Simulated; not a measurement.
# Charge state −1 of Te_O in RbIO3 (R3m)

One charge state (−1) of a substitutional impurity in RbIO3 (R3m), run in a cell of 60 host atoms with 1 O taken out and 1 Te put in.

Main program and level: unnamed code; plane-wave PAW DFT, PBEsol; relaxation and single points of a defect supercell at fixed charge in a uniform background.

**1. Set-up**

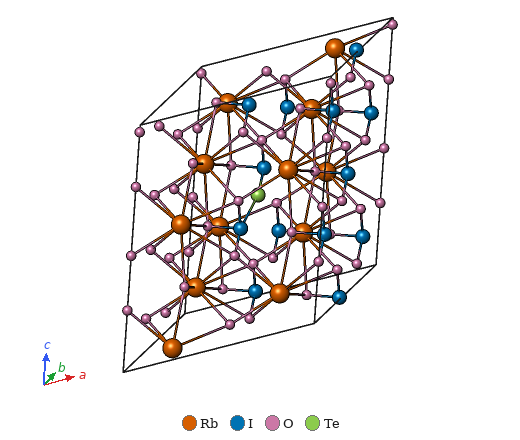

Start, viewed slightly off an axis; rubidium orange, iodine blue, oxygen pink, tellurium green. Bonds to atoms that aren't drawn are left out. Some periodic images of atoms are drawn too.

The cell holds 60 atoms: 12 Rb, 12 I, 35 O and 1 Te. Its edges and angles: a = 10.058 Å, b = 10.058 Å, c = 12.619 Å, α = 71.7°, β = 71.7°, γ = 65.8°. It derives from RbIO3 (space group R3m). Nearest the centre at fractional (0.520, 0.372, 0.666): Te59 at 0.00 Å, I41 at 1.83 Å, I40 at 2.67 Å, O53 at 2.80 Å, O44 at 2.80 Å, Rb5 at 3.04 Å, Rb32 at 3.18 Å, Rb34 at 3.18 Å. The cell carries charge −1.

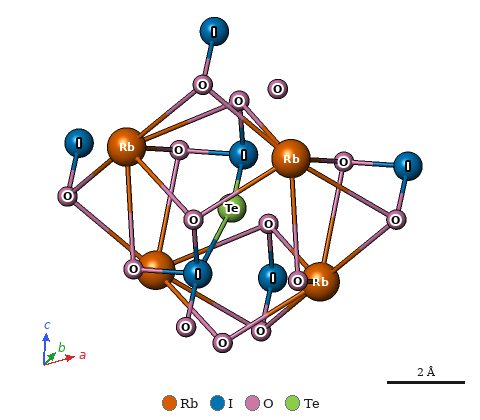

The atoms within 5 Å of the centre. Bonds to atoms that aren't drawn are left out.

Screening for the image-charge correction: ε∞ = (4.11, 4.11, 3.51), ε0 = (9.15, 9.15, 7.48), from a response run on this crystal (DFPT, PBEsol) at that run's own cell.

The cell's shortest repeat is 10.1 Å.

The run is spin-polarised, with the moment locked to 1 μB.

**2. Relaxation, PBEsol**

Each atom starts 0.05 Å or so off its site in a random direction. Forces are taken at one point at (¼, ¼, ¼). The cell holds 1 electron more than the neutral one, with a uniform background that keeps it neutral on the whole. The electron count is odd, so at least one spin is unpaired; this run locks the moment at 1 μB.

The input, qm1_M1.relax/input.yaml:

```yaml
crystal:
  lattice:
    - [-3.1548727, 5.46439986, 7.83265126]
    - [6.3097454, 5.0e-08, 7.8326513]
    - [6.3097454, 10.92879962, -7.0e-08]
  atoms:
    - { symbol: Rb, position: [0.2571769, 0.2571769, 0.37141155] }
    - { symbol: Rb, position: [0.2571769, 0.59051023, 0.03807822] }
    - { symbol: Rb, position: [0.2571769, 0.92384356, 0.20474488] }
    - { symbol: Rb, position: [0.7571769, 0.09051023, 0.28807822] }
    - { symbol: Rb, position: [0.7571769, 0.42384356, 0.45474488] }
    - { symbol: Rb, position: [0.7571769, 0.7571769, 0.12141155] }
    - { symbol: I, position: [0.00137521, 0.00137521, 0.49931239] }
    - { symbol: I, position: [0.00137521, 0.33470854, 0.16597906] }
    - { symbol: I, position: [0.00137521, 0.66804188, 0.33264573] }
    - { symbol: I, position: [0.50137521, 0.16804188, 0.08264573] }
    - { symbol: I, position: [0.50137521, 0.50137521, 0.24931239] }
    - { symbol: I, position: [0.50137521, 0.83470854, 0.41597906] }
    - { symbol: O, position: [0.29807874, 0.26011985, 0.11045035] }
    - { symbol: O, position: [0.29807874, 0.59345319, 0.27711702] }
    - { symbol: O, position: [0.29807874, 0.92678652, 0.44378368] }
    - { symbol: O, position: [0.79807874, 0.09345319, 0.02711702] }
    - { symbol: O, position: [0.79807874, 0.42678652, 0.19378368] }
    - { symbol: O, position: [0.79807874, 0.76011985, 0.36045035] }
    - { symbol: O, position: [0.01960958, 0.20525569, 0.3045491] }
    - { symbol: O, position: [0.01960958, 0.53858902, 0.47121577] }
    - { symbol: O, position: [0.01960958, 0.87192235, 0.13788244] }
    - { symbol: O, position: [0.51960958, 0.03858902, 0.22121577] }
    - { symbol: O, position: [0.51960958, 0.37192235, 0.38788244] }
    - { symbol: O, position: [0.51960958, 0.70525569, 0.0545491] }
    - { symbol: O, position: [0.01960958, 0.20525569, 0.08301827] }
    - { symbol: O, position: [0.01960958, 0.53858902, 0.24968493] }
    - { symbol: O, position: [0.01960958, 0.87192235, 0.4163516] }
    - { symbol: O, position: [0.51960958, 0.03858902, -0.00031507] }
    - { symbol: O, position: [0.51960958, 0.37192235, 0.1663516] }
    - { symbol: O, position: [0.51960958, 0.70525569, 0.33301827] }
    - { symbol: Rb, position: [0.2571769, 0.2571769, 0.87141155] }
    - { symbol: Rb, position: [0.2571769, 0.59051023, 0.53807822] }
    - { symbol: Rb, position: [0.2571769, 0.92384356, 0.70474488] }
    - { symbol: Rb, position: [0.7571769, 0.09051023, 0.78807822] }
    - { symbol: Rb, position: [0.7571769, 0.42384356, 0.95474488] }
    - { symbol: Rb, position: [0.7571769, 0.7571769, 0.62141155] }
    - { symbol: I, position: [0.00137521, 0.00137521, 0.99931239] }
    - { symbol: I, position: [0.00137521, 0.33470854, 0.66597906] }
    - { symbol: I, position: [0.00137521, 0.66804188, 0.83264573] }
    - { symbol: I, position: [0.50137521, 0.16804188, 0.58264573] }
    - { symbol: I, position: [0.50137521, 0.50137521, 0.74931239] }
    - { symbol: I, position: [0.50137521, 0.83470854, 0.91597906] }
    - { symbol: O, position: [0.29807874, 0.26011985, 0.61045035] }
    - { symbol: O, position: [0.29807874, 0.59345319, 0.77711702] }
    - { symbol: O, position: [0.29807874, 0.92678652, 0.94378368] }
    - { symbol: O, position: [0.79807874, 0.09345319, 0.52711702] }
    - { symbol: O, position: [0.79807874, 0.42678652, 0.69378368] }
    - { symbol: O, position: [0.79807874, 0.76011985, 0.86045035] }
    - { symbol: O, position: [0.01960958, 0.20525569, 0.8045491] }
    - { symbol: O, position: [0.01960958, 0.53858902, 0.97121577] }
    - { symbol: O, position: [0.01960958, 0.87192235, 0.63788244] }
    - { symbol: O, position: [0.51960958, 0.03858902, 0.72121577] }
    - { symbol: O, position: [0.51960958, 0.37192235, 0.88788244] }
    - { symbol: O, position: [0.51960958, 0.70525569, 0.5545491] }
    - { symbol: O, position: [0.01960958, 0.20525569, 0.58301827] }
    - { symbol: O, position: [0.01960958, 0.53858902, 0.74968493] }
    - { symbol: O, position: [0.01960958, 0.87192235, 0.9163516] }
    - { symbol: O, position: [0.51960958, 0.03858902, 0.49968493] }
    - { symbol: Te, position: [0.51960958, 0.37192235, 0.6663516] }
    - { symbol: O, position: [0.51960958, 0.70525569, 0.83301827] }
  host:
    repeats: [1, 1, 2]
    atoms:
      - { symbol: Rb, position: [0.2571769, 0.2571769, 0.7428231] }
      - { symbol: Rb, position: [0.2571769, 0.59051023, 0.07615644] }
      # ... 28 more atoms of the perfect host
total_charge: -1
basis:
  ecutwfc: 420
  xc_grid: 2
hamiltonian:
  xc: pbesol
kpoints:
  mp_grid: { grid: [1, 1, 1], shift: [0.25, 0.25, 0.25] }
magnetization:
  spin_polarized: true
  initial_magnetization: 1
  spin_locking: { lock_magnetization: hard }
scf:
  occupations: { method: fixed }
  max_iter: 80
output:
  forces: true
  charged_corrections:
    epsilon: [4.11, 4.11, 3.51]
    static_epsilon: [9.15, 9.15, 7.48]
    defect_position: [0.51961, 0.371922, 0.666352]
relax:
  f_tol: 0.02
  max_steps: 80
  random_displacement: { amplitude: 0.05, seed: 3313 }
checkpoint:
  write: "../qm1_M1.relax.run"
  compress: false
  write_wavefunctions: true
  write_every: 100000
```

Run with:

```sh
dft run input.yaml --threads 4 --pin off --max-ram 7536MiB --backend cpu --events-out ev --progress --plain --runs-dir out
```

Numbers of over 12 decimals in the logs are rounded to 6 here.

The log of the run:

```text
[... repeated set-up lines and file paths are left out, and long positions are rounded to six places ...]
Engine: dft, x86_64-unknown-linux-gnu
Pseudopotentials: kind: paw
Pseudopotential: Rb, paw, valence charge 9, recommended cutoff 420 eV (normal), Rb.paw
Pseudopotential: I, paw, valence charge 17, recommended cutoff 420 eV (normal), I.paw
Pseudopotential: O, paw, valence charge 6, recommended cutoff 420 eV (normal), O.paw
Pseudopotential: Te, paw, valence charge 16, recommended cutoff 420 eV (normal), Te.paw
Functional definition: PBEsol
  exchange = pbesol_x
  correlation = pbesol_c
Crystal: 60 atoms, lattice volume = 1080.247 Å³
Basis set: ecut = 420 eV, 21113 PW (Γ), exchange–correlation on 144×144×180 points (8 copies of the dense FFT grid, shifted against one another)
Bands: 330, of which v1, the nominal top of the filled ones, is band 270 counted from 1 (269 counted from 0)
Symmetry: 1 space group operations
k-points: 1
Non-local potential: Rb, projectors of the file, l = 0: 3, l = 1: 2, l = 2: 2
Non-local potential: I, projectors of the file, l = 0: 2, l = 1: 2, l = 2: 2, l = 3: 2
Non-local potential: O, projectors of the file, l = 0: 2, l = 1: 2, l = 2: 1
Non-local potential: Te, projectors of the file, l = 0: 2, l = 1: 2, l = 2: 2, l = 3: 2
PAW form: soft (Blöchl's): semilocal exchange-correlation on the pseudo side does not see the compensation charge
PAW frozen core: Rb, regenerated for the run's functional, and the local potential with it (the file was generated under x = pbe(κ = 0.804, μ = 0.219515), c = pbe(β = 0.066725))
PAW frozen core: I, regenerated for the run's functional, and the local potential with it (the file was generated under x = pbe(κ = 0.804, μ = 0.219515), c = pbe(β = 0.066725))
PAW frozen core: O, regenerated for the run's functional, and the local potential with it (the file was generated under x = pbe(κ = 0.804, μ = 0.219515), c = pbe(β = 0.066725))
PAW frozen core: Te, regenerated for the run's functional, and the local potential with it (the file was generated under x = pbe(κ = 0.804, μ = 0.219515), c = pbe(β = 0.066725))
PAW one-centre angular grid: Rb, 110 points (default); XC on 64 Gauss nodes
PAW one-centre angular grid: I, 590 points (default); XC on 64 Gauss nodes
PAW one-centre angular grid: O, 110 points (default); XC on 64 Gauss nodes
PAW one-centre angular grid: Te, 590 points (default); XC on 64 Gauss nodes
Initial density: superposition of atomic densities (chi_scale 0.1, normalization cell, long waves kept (reshape's long-wave potential 0.46 eV rms))
Starting moments: Σ|m| = 1 μB on 60 of 60 sites
Initial wavefunctions: pseudopotential atomic-orbital guess
Functional: x = pbesol(κ = 0.804, μ = 0.123457), c = pbesol(β = 0.046)
SCF iter   1: F=—  HF=-154320.081517 eV  |F-HF|=—  |Δ(HF+E_count)|=         —  Δρ=3.64e-2 (↑3.64e-2 ↓3.64e-2)  dr2=1.35e2  dr2_m=8.14e-2  M=1.000 μB ∫|m|=1.056 μB  β_m=0.30  ethr=3.10e-3  ⟨swp⟩=8.0  Hψ=2370  notcnv=0  defer=116
preconditioner: auto → Resta (q_TF=auto, 2.430 Å⁻¹)  ε∞=3.6  [insulator: Δε(μ)=0.485 eV  Ē_g=13.553 eV  n_scr=258 (ndim 8)  ℏωp=22.1 eV  f_vac=0.013  ε∞_Penn≈3.6]
spin=Collinear: Resta preconditioning applied to the charge; magnetization (m = ρ↑ − ρ↓) channel mixes plain (no charge-response kernel on spin).
SCF iter   2: F=—  HF=-154292.052498 eV  |F-HF|=—  |Δ(HF+E_count)|=    2.80e1  Δρ=2.44e-2 (↑2.42e-2 ↓2.44e-2)  dr2=6.06e1  dr2_m=3.24e-2  M=1.000 μB ∫|m|=1.047 μB  β_m=0.56  ethr=3.10e-3  ⟨swp⟩=4.0  Hψ=1289  notcnv=0  defer=115
SCF iter   3: F=—  HF=-154268.648405 eV  |F-HF|=—  |Δ(HF+E_count)|=    2.34e1  Δρ=8.79e-3 (↑8.79e-3 ↓7.85e-3)  dr2=4.24e0  dr2_m=5.59e-2  M=1.000 μB ∫|m|=1.079 μB  β_m=0.58  ethr=3.10e-3  ⟨swp⟩=5.5  Hψ=1663  notcnv=0  defer=115
SCF iter   4: F=—  HF=-154267.452385 eV  |F-HF|=—  |Δ(HF+E_count)|=    1.20e0  Δρ=3.90e-3 (↑3.90e-3 ↓3.61e-3)  dr2=8.20e-1  dr2_m=1.20e-2  M=1.000 μB ∫|m|=1.057 μB  β_m=0.70  ethr=7.88e-4  ⟨swp⟩=4.0  Hψ=936  notcnv=0  defer=117
SCF iter   5: F=—  HF=-154267.314207 eV  |F-HF|=—  |Δ(HF+E_count)|=   1.38e-1  Δρ=2.68e-3 (↑2.68e-3 ↓2.66e-3)  dr2=3.34e-1  dr2_m=4.82e-4  M=1.000 μB ∫|m|=1.052 μB  β_m=0.64  ethr=1.52e-4  ⟨swp⟩=5.0  Hψ=1066  notcnv=0  defer=117
SCF iter   6: F=—  HF=-154267.259835 eV  |F-HF|=—  |Δ(HF+E_count)|=   5.44e-2  Δρ=1.11e-3 (↑1.11e-3 ↓1.10e-3)  dr2=5.42e-2  dr2_m=2.10e-4  M=1.000 μB ∫|m|=1.055 μB  β_m=0.63  ethr=6.20e-5  ⟨swp⟩=4.0  Hψ=909  notcnv=0  defer=117
SCF iter   7: F=—  HF=-154267.253925 eV  |F-HF|=—  |Δ(HF+E_count)|=   5.91e-3  Δρ=3.14e-4 (↑3.14e-4 ↓3.10e-4)  dr2=4.48e-3  dr2_m=1.81e-5  M=1.000 μB ∫|m|=1.056 μB  β_m=0.66  ethr=1.01e-5  ⟨swp⟩=4.0  Hψ=900  notcnv=0  defer=117
SCF iter   8: F=—  HF=-154267.254114 eV  |F-HF|=—  |Δ(HF+E_count)|=   1.89e-4  Δρ=1.62e-4 (↑1.62e-4 ↓1.61e-4)  dr2=1.05e-3  dr2_m=3.41e-6  M=1.000 μB ∫|m|=1.056 μB  β_m=0.64  ethr=8.31e-7  ⟨swp⟩=2.5  Hψ=1077  notcnv=0  defer=117
SCF iter   9: F=—  HF=-154267.254274 eV  |F-HF|=—  |Δ(HF+E_count)|=   1.60e-4  Δρ=7.25e-5 (↑7.25e-5 ↓6.94e-5)  dr2=1.85e-4  dr2_m=1.24e-6  M=1.000 μB ∫|m|=1.056 μB  β_m=0.62  ethr=1.96e-7  ⟨swp⟩=2.5  Hψ=949  notcnv=0  defer=117
SCF iter  10: F=—  HF=-154267.254328 eV  |F-HF|=—  |Δ(HF+E_count)|=   5.39e-5  Δρ=2.56e-5 (↑2.56e-5 ↓2.53e-5)  dr2=2.31e-5  dr2_m=1.18e-7  M=1.000 μB ∫|m|=1.056 μB  β_m=0.61  ethr=3.44e-8  ⟨swp⟩=2.0  Hψ=967  notcnv=0  defer=117
SCF iter  11: F=-154267.254340 eV  HF=-154267.254339 eV  |F-HF|=1.13e-6  |Δ(HF+E_count)|=   1.09e-5  Δρ=1.01e-5 (↑1.01e-5 ↓9.77e-6)  dr2=3.93e-6  dr2_m=3.01e-8  M=1.000 μB ∫|m|=1.056 μB  ethr=1.86e-9  ⟨swp⟩=4.5  Hψ=1913  notcnv=0
SCF 1 converged in 11 iterations: F = -154267.254340 eV  dr2 = 3.93e-6
  greatest PAW one-centre occupation: 1.003 electrons in one spin orbital (limit 2), on the Te atom at site 58 (counted from 0), in its partial waves of l = 2
relax step   1: F+E_penalty+E_count = -154267.25434009 eV  Δ(F+E_penalty+E_count) = +0.000e0 eV  max|allowed force component| = 3.272e1 eV/Å  Δτ_max = 0.0000 Å  (11 SCF iters, dr2 threshold 1.00e-5 eV, accepted)
[... the SCF cycles and remarks between the steps are left out from here to the last step ...]
relax step   2: F+E_penalty+E_count = -154276.07415073 eV  Δ(F+E_penalty+E_count) = -8.820e0 eV  max|allowed force component| = 5.655e0 eV/Å  Δτ_max = 0.1950 Å  (7 SCF iters, dr2 threshold 1.00e-4 eV, accepted)
relax step   3: F+E_penalty+E_count = -154278.91430668 eV  Δ(F+E_penalty+E_count) = -2.840e0 eV  max|allowed force component| = 2.778e0 eV/Å  Δτ_max = 0.1950 Å  (7 SCF iters, dr2 threshold 1.00e-4 eV, accepted)
[...]
relax step  11: F+E_penalty+E_count = -154280.49428805 eV  Δ(F+E_penalty+E_count) = +2.095e-2 eV  max|allowed force component| = 2.811e-1 eV/Å  Δτ_max = 0.1000 Å  (8 SCF iters, dr2 threshold 1.82e-6 eV, rejected (line search))
relax step  12: F+E_penalty+E_count = -154280.52073592 eV  Δ(F+E_penalty+E_count) = -5.499e-3 eV  max|allowed force component| = 6.534e-2 eV/Å  Δτ_max = 0.0332 Å  (10 SCF iters, accepted)
relax step  13: F+E_penalty+E_count = -154280.52180048 eV  Δ(F+E_penalty+E_count) = -1.065e-3 eV  max|allowed force component| = 2.465e-2 eV/Å  Δτ_max = 0.0121 Å  (7 SCF iters, dr2 threshold 4.62e-7 eV, accepted)
relax step  14: F+E_penalty+E_count = -154280.52095561 eV  Δ(F+E_penalty+E_count) = +8.449e-4 eV  max|allowed force component| = 5.004e-2 eV/Å  Δτ_max = 0.0181 Å  (8 SCF iters, rejected (line search))
SCF iter   1: F=—  HF=-154280.524156 eV  |F-HF|=—  |Δ(HF+E_count)|=         —  Δρ=4.82e-4 (↑4.82e-4 ↓4.80e-4)  dr2=6.73e-3  dr2_m=2.04e-5  M=1.000 μB ∫|m|=1.066 μB  β_m=0.30  ethr=1.12e-5  ⟨swp⟩=6.0  Hψ=1344  notcnv=0  defer=117
SCF iter   2: F=—  HF=-154280.523217 eV  |F-HF|=—  |Δ(HF+E_count)|=   9.39e-4  Δρ=3.26e-4 (↑3.26e-4 ↓3.24e-4)  dr2=2.49e-3  dr2_m=1.13e-5  M=1.000 μB ∫|m|=1.066 μB  β_m=0.50  ethr=1.25e-6  ⟨swp⟩=1.5  Hψ=721  notcnv=0  defer=117
SCF iter   3: F=—  HF=-154280.522724 eV  |F-HF|=—  |Δ(HF+E_count)|=   4.93e-4  Δρ=1.15e-4 (↑1.15e-4 ↓1.14e-4)  dr2=4.69e-4  dr2_m=1.46e-6  M=1.000 μB ∫|m|=1.066 μB  β_m=0.50  ethr=4.61e-7  ⟨swp⟩=2.5  Hψ=966  notcnv=0  defer=117
SCF iter   4: F=—  HF=-154280.522644 eV  |F-HF|=—  |Δ(HF+E_count)|=   8.02e-5  Δρ=3.04e-5 (↑3.00e-5 ↓3.04e-5)  dr2=3.69e-5  dr2_m=1.60e-7  M=1.000 μB ∫|m|=1.066 μB  β_m=0.63  ethr=8.70e-8  ⟨swp⟩=2.0  Hψ=832  notcnv=0  defer=117
SCF iter   5: F=—  HF=-154280.522090 eV  |F-HF|=—  |Δ(HF+E_count)|=   5.54e-4  Δρ=1.66e-5 (↑1.66e-5 ↓1.65e-5)  dr2=1.12e-5  dr2_m=1.05e-8  M=1.000 μB ∫|m|=1.066 μB  β_m=0.59  ethr=6.85e-9  ⟨swp⟩=2.0  Hψ=966  notcnv=0  defer=117
SCF iter   6: F=—  HF=-154280.522089 eV  |F-HF|=—  |Δ(HF+E_count)|=   6.17e-7  Δρ=6.11e-6 (↑6.05e-6 ↓6.11e-6)  dr2=1.23e-6  dr2_m=2.94e-9  M=1.000 μB ∫|m|=1.066 μB  β_m=0.66  ethr=2.08e-9  ⟨swp⟩=2.0  Hψ=910  notcnv=0  defer=117
SCF iter   7: F=—  HF=-154280.522090 eV  |F-HF|=—  |Δ(HF+E_count)|=   4.44e-7  Δρ=3.38e-6 (↑3.38e-6 ↓3.35e-6)  dr2=4.32e-7  dr2_m=4.86e-10  M=1.000 μB ∫|m|=1.066 μB  β_m=0.64  ethr=2.29e-10  ⟨swp⟩=2.0  Hψ=964  notcnv=0  defer=117
SCF iter   8: F=-154280.522090 eV  HF=-154280.522090 eV  |F-HF|=1.28e-9  |Δ(HF+E_count)|=   7.36e-8  Δρ=1.13e-6 (↑1.08e-6 ↓1.13e-6)  dr2=5.09e-8  dr2_m=7.53e-11  M=1.000 μB ∫|m|=1.066 μB  ethr=1.86e-11  ⟨swp⟩=2.0  Hψ=2051  notcnv=0
SCF 15 converged in 8 iterations: F = -154280.522090 eV  dr2 = 5.09e-8
relax step  15: F+E_penalty+E_count = -154280.52208999 eV  Δ(F+E_penalty+E_count) = -2.895e-4 eV  max|allowed force component| = 7.827e-3 eV/Å  Δτ_max = 0.0047 Å  (8 SCF iters, accepted)
NSCF: frozen V_eff on 1 k-points
the band table was solved once a step of the walk had ended and its energy, with any forces and stress, was formed, with the checks that follow a solve (3012 applications of the Hamiltonian). They found nothing against the state; [...]
SCF converged after 8 iterations
Stability checked in part: among states of this total moment the steps that led to this state did not find it unstable. No probe was made; neither looks for a lower state of another moment (fixed_total_moment; see scf.lower_state_search)
Magnetization: 1.0000 μB (270.0000 up, 269.0000 down)
Absolute magnetization: 1.0693 μB (∫|ρ↑−ρ↓|, with the PAW one-centre terms)
Spin contamination: 0.0009 ħ² per cell (⟨S²⟩ above its minimum at these occupations)
Per-site moments (μB) at R_I (Å): [(0.000363213, 1.161631), (8.043588684033232e-5, 1.206044), (0.000153952, 1.206023), [... 57 left out ...]
Free energy (F): -154280.522090 eV
Harris-Foulkes:  -154280.522090 eV  (|F-HF|=1.28e-9)
Internal energy: -154280.522090 eV  (E = F + TS)
E sigma→0 (E₀):  -154280.522090 eV
Fermi energy:    8.167143 (↑ 8.167143, ↓ 6.830516) eV
--- Per-component energies (eV) ---
  E_band       = -6010.138674
  E_kinetic    = 10926.046013
  E_local      = -46749.369368  (includes V_loc(G=0)·N_el)
  E_nonlocal   = 2406.728512
  E_hartree    = 20515.893223
  E_xc         = -5774.605183
  E_vxc        = -6583.895991  (∫ρ·V_xc dr)
  E_paw        = -97558.915418  (= ΣΔE_a)
  E_vpaw       = -7041.517904  (= ΣTr[D̂ρ^β])
  E_aug_tail   = 0.085489  (compensation charges beyond the density's cutoff)
  E_ewald      = -38054.425003
  E_core_change = 8.039646  (= ΣΔE_core)
  E_smearing   = -0.000000  (= −TS)
  E_closure    = -0.000000  (closes the sum)
  E_deformation_potential = -14.054523  (in the stress; not in F)
  Σ components = -154280.522090   (vs F -154280.522090, Δ=0.00e0)
--- Forces (eV/Å), atoms counted from 1 ---
  atom   1  Rb    -0.00091130    -0.00103047     0.00007020
  atom   2  Rb     0.00016021    -0.00036972    -0.00086341
  [... 2 atoms left out ...]
  atom   5  Rb    -0.00077183    -0.00021210     0.00135666
  [... 26 atoms left out ...]
  atom  32  Rb     0.00083041    -0.00007589     0.00129416
  [... 1 atom left out ...]
  atom  34  Rb    -0.00003607     0.00240246    -0.00045871
  [... 5 atoms left out ...]
  atom  40  I     -0.00141756     0.00116552     0.00333495
  atom  41  I      0.00770307    -0.00360653     0.00753493
  [... 1 atom left out ...]
  atom  43  O     -0.00185383     0.00293189     0.00038840
  atom  44  O     -0.00399193     0.00162615     0.00247330
  [... 7 atoms left out ...]
  atom  52  O     -0.00073271    -0.00157115    -0.00070697
  atom  53  O     -0.00038061     0.00076682    -0.00156579
  [... 5 atoms left out ...]
  atom  59  Te     0.00111349    -0.00066931    -0.00635382
  [... 1 atom left out ...]
  max |Σ_I F_I| component: 4.00e-5 eV/Å
--- Charged-cell corrections in eV (Makov–Payne, q = -1.000 e, ε = [9.150, 9.150, 7.480]) ---
  F (periodic)     = -154280.522090  (uncorrected; the corrections below are reported, never added to it)
  E_corr1          = +0.232761  (monopole, q²α_M/2ε̄L, of the cell on which ε is isotropic)
  F Makov-Payne    = -154280.289329  (F + E_corr1; no measured alignment; for a localised charge, not one spread in a band: unchecked)
  no potential alignment in this run, which stands beside a crystal: run the host's input off dft write-host-input, and read the two finished runs by dft place-levels (neither reads a slab, a wire or a sheet, whose cell leaves a vacuum)
--- Band table (eV) ---
  k-point 0 ↑: bands = ["-41.0652", "-41.0615", "-41.0520", "-41.0510", [... 322 left out ...] "14.5723", "14.5841", "14.6384", "14.6952"]
  k-point 0 ↓: bands = ["-41.0643", "-41.0607", "-41.0512", "-41.0503", [... 322 left out ...] "14.5794", "14.5907", "14.6463", "14.7029"]
--- Relaxed structure (15 steps of the walk, 12 accepted, 0 SCFs on fresh bases) ---
  F+E_penalty+E_count = -154280.52208999 eV   max|allowed force component| = 7.827e-3 eV/Å
  atoms:
    - { symbol: Rb, position: [0.260957, 0.252137, 0.359606] }
    - { symbol: Rb, position: [0.258627, 0.600253, 0.044616] }
    [... 2 atoms left out ...]
    - { symbol: Rb, position: [0.769562, 0.430602, 0.441362] }
    [... 26 atoms left out ...]
    - { symbol: Rb, position: [0.247924, 0.603970, 0.524094] }
    [... 1 atom left out ...]
    - { symbol: Rb, position: [0.788821, 0.072398, 0.794743] }
    [... 5 atoms left out ...]
    - { symbol: I, position: [0.493028, 0.130733, 0.565005] }
    - { symbol: I, position: [0.496994, 0.534921, 0.770933] }
    [... 1 atom left out ...]
    - { symbol: O, position: [0.287523, 0.214126, 0.583747] }
    - { symbol: O, position: [0.290109, 0.626039, 0.801370] }
    [... 7 atoms left out ...]
    - { symbol: O, position: [0.511012, -0.020270, 0.694220] }
    - { symbol: O, position: [0.520770, 0.405092, 0.911711] }
    [... 5 atoms left out ...]
    - { symbol: Te, position: [0.511282, 0.331112, 0.666024] }
    [... 1 atom left out ...]
```

Wall time 3.7 min (4 threads of Intel Xeon 6975P-C (Granite Rapids), shared host); peak memory 4 GiB.

[end of part 1 of 2]

[Logs are printed without paths, hosts, clocks, repeated set-up lines and the standing remarks that a program may print on its own settings, such as how far it seeks lower states.]

[Hosts, paths, dates, database ids (printed as entryN), source tags and the programs' standing remarks are cut or masked in the printed files.]

[A defect's name tells the site on which it was built; relaxed atoms can leave that site.]

[For some hosts the program warned that the k-mesh of the response run may be too coarse for force constants and the static dielectric constant; such warnings are not shown here.]
